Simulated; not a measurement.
# Cs₂NaYBr₆: density of states by element and shell

Cs₂NaYBr₆ in the cubic space group Fm3̄m, a = 11.305 Å. Calculated with the LDA functional (a plane-wave cutoff of 420 eV and 4 × 4 × 4 k-points); the density of states was taken on 6 × 6 × 6 k-points. Zero is the top of the valence band. Much of the empty weight without a curve is what the projection leaves unassigned; part of that should be Cs 5d, which it lacks.

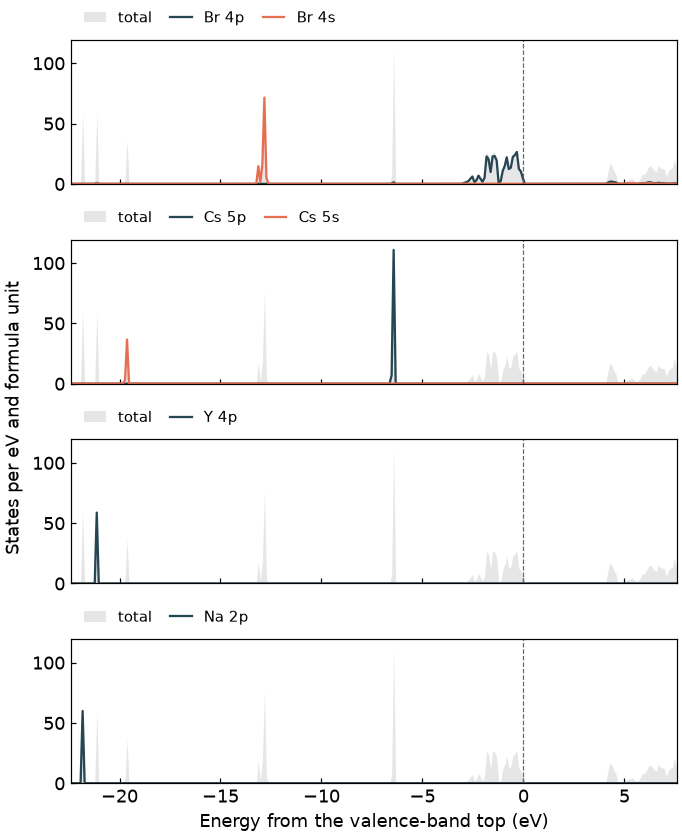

The uppermost 1 eV of the filled states is almost purely Br 4p (98 %). Above the gap of 4.1 eV, the first 1.5 eV of empty states are mainly Y 4d (64 %) with Br 4p (10 %). The tallest filled peak in the plot stands near −6.4 eV and is nearly all Cs 5p (98 %). Six groups of filled states stand apart in the plot, at least 0.7 eV from each other: 36 electrons per formula unit between −2.9 and 0.0 eV (Br 4p leads), 12 electrons per formula unit between −6.5 and −6.4 eV (Cs 5p leads), 12 electrons per formula unit between −13.1 and −12.7 eV (Br 4s leads), 4 electrons per formula unit between −19.7 and −19.6 eV (Cs 5s leads), 6 electrons per formula unit at −21.1 eV (Y 4p leads) and 6 electrons per formula unit at −21.8 eV (Na 2p leads).

LDA as a rule gives too small a gap. Spin–orbit coupling is left out; it splits the Cs 5p level in two, over 1 eV apart.

Cost of the run (SCF, states at listed k-points, bands and DOS, LDA, Cs2NaYBr6, 10 atoms, k-mesh 4×4×4, cutoff 420 eV, dense mesh 6×6×6): 24 s of wall time on 4 threads of AMD EPYC 9R14 (Zen 4), shared host.
